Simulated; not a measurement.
## Atomic calculation, with input and output: Ir⁴⁺

System: Ir⁴⁺ (Z = 77, 73 electrons) in the configuration [Xe] 4f14 5d4 6p1 (high spin).
Method: scalar-relativistic Kohn-Sham, PBEsol, spin-polarised, spherical densities, finite nucleus (the in-house radial solver).

### Input file
```
Z 77
configuration [Xe] 4f14 5d4 6p1
relativity scalar-relativistic
functional pbe_sol,pbe_sol
spin polarised
nucleus finite rms 5.4032 fm
c 137.035999084
```

Energies in input and log are in hartree, lengths in bohr (the nuclear radius in fm).

Hardware: 1 CPU thread, shared host.

### Output
```
1s      1   1.0000       -2797.59439228
2s      1   1.0000        -491.07206115
2p      1   3.0000        -427.06382313
3s      1   1.0000        -116.34931650
3p      1   3.0000         -97.62407679
3d      1   5.0000         -76.96801177
4s      1   1.0000         -26.34555428
4p      1   3.0000         -20.20036469
4d      1   5.0000         -12.64460336
4f      1   7.0000          -4.24392191
5s      1   1.0000          -5.55609159
5p      1   3.0000          -3.94235320
5d      1   4.0000          -2.06506850
6p      1   1.0000          -1.28779157
1s      2   1.0000       -2797.59368028
2s      2   1.0000        -491.06002608
2p      2   3.0000        -427.05366933
3s      2   1.0000        -116.34412875
3p      2   3.0000         -97.61835434
3d      2   5.0000         -76.95900442
4s      2   1.0000         -26.33339111
4p      2   3.0000         -20.18860088
4d      2   5.0000         -12.63064045
4f      2   7.0000          -4.22192511
5s      2   1.0000          -5.46324756
5p      2   3.0000          -3.82647008
5d      2   0.0000          -1.92344441
6p      2   0.0000          -1.17003451
Etot -17814.77148768335
Ekin 19795.824529284517
Encl -44062.60851828496
Eh 6791.333749917811
Exc -339.3212486007187
err 1.0049161633307954e-08
it 15
```

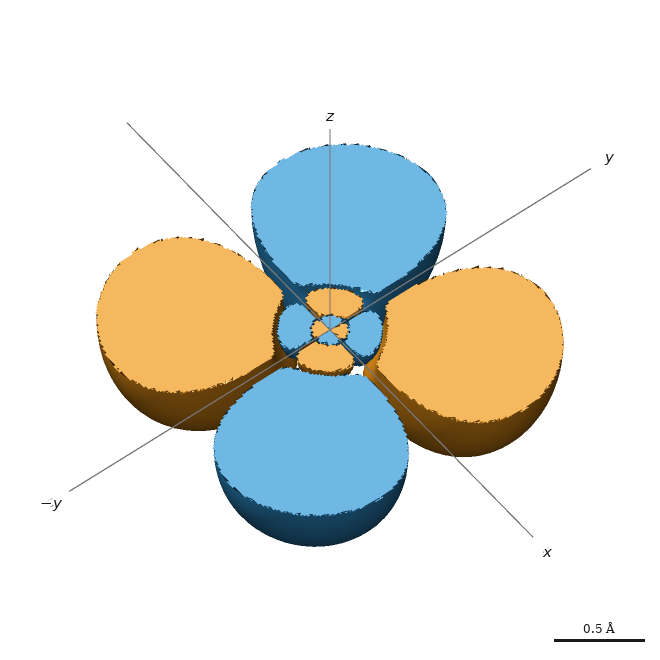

**Figure 1.** The 5d(xy) orbital of down spin. The surface of constant |ψ| that holds about 90 % of the electron is drawn, orange where ψ is positive and blue where it is negative, with the half in front of the xy plane cut away and the cut face painted. The radial function comes from the spherical calculation and is multiplied by a real spherical harmonic; the overall sign is chosen so that the largest lobe of P(r) is positive; at the scalar-relativistic level it is the large component. It has the nodal planes xz and yz and 2 radial nodes, at r = 0.200 and 0.584 bohr. The outermost maximum of P² lies at 1.23 bohr, ⟨r⟩ = 1.44 bohr, 90 % of the charge lies within 2.15 bohr, and the eigenvalue is −52.3 eV (the orbital is empty).

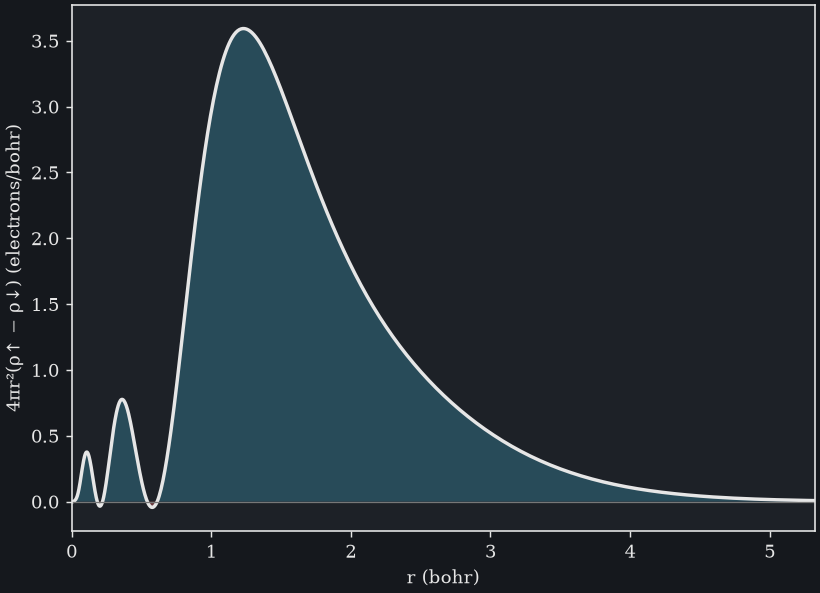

**Figure 2.** The radial spin density. The curve integrates to 5 unpaired electrons, held by 5d (+4) and 6p (+1). Its largest value, 3.59 electrons/bohr, lies near r = 1.2 bohr. Regions of the opposite sign hold 0.0029 electrons in all, from the polarisation of filled shells.

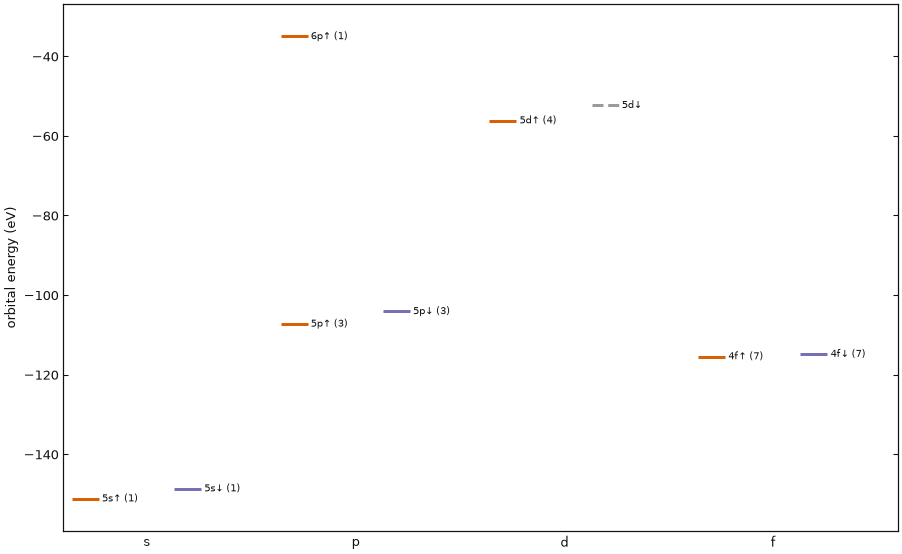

**Figure 3.** The outer levels are drawn by angular momentum (occupations in brackets, up spins at the left of each column and down spins at the right, empty levels dashed). The highest occupied level is 6p up at −35.0 eV. The highest 4 occupied levels, from the top down, are 6p up (−35.0 eV), 5d up (−56.2 eV), 5p down (−104.1 eV), 5p up (−107.3 eV). The lowest empty level drawn is 5d down at −52.3 eV. The largest exchange splitting (down less up) among the shells drawn in both spins is that of 5d, 3.85 eV. The order isn't aufbau: the empty 5d down level lies under the highest occupied one.

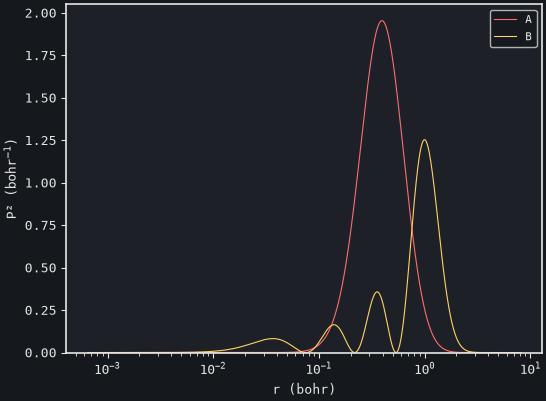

**Figure 4.** The radial probability densities P² of 4f up and 5p up. A is 4f up; B is 5p up. 4f up: outer maximum at 0.395 bohr, ⟨r⟩ = 0.535 bohr, 0 nodes, eigenvalue −115.5 eV; 5p up: outer maximum at 0.998 bohr, ⟨r⟩ = 1.11 bohr, 3 nodes, eigenvalue −107.3 eV.

### Key numbers

```tsv
quantity	value
outcome	converged
total energy	−17814.7715 hartree
kinetic energy	19795.8245 hartree
electron–nucleus energy	−44062.6085 hartree
Hartree energy	6791.3337 hartree
exchange–correlation energy	−339.321249 hartree
radius at density 0.001 e/bohr³	3.72 bohr
SCF iterations	15
```

Time and hardware: the run behind this took 0.5 s (wall time) on one thread (processor not recorded).
